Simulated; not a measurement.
The Ba²⁺ ion in the configuration [Xe]. The calculation used the in-house radial solver at this level: scalar-relativistic Kohn-Sham, BLYP, spin-polarised, spherical densities, finite nucleus.

Wanted: the radial probability densities P² of 4d, 4p and 5p.

4p: outer maximum at 0.653 bohr, ⟨r⟩ = 0.716 bohr, 2 nodes, eigenvalue −193.2 eV; 4d: outer maximum at 0.695 bohr, ⟨r⟩ = 0.800 bohr, 1 node, eigenvalue −101.9 eV; 5p: outer maximum at 1.66 bohr, ⟨r⟩ = 1.90 bohr, 3 nodes, eigenvalue −30.7 eV.

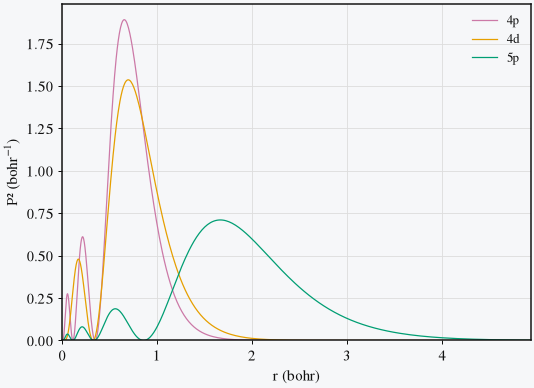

Time and hardware: the run behind this took 0.28 s on one thread (processor not recorded).
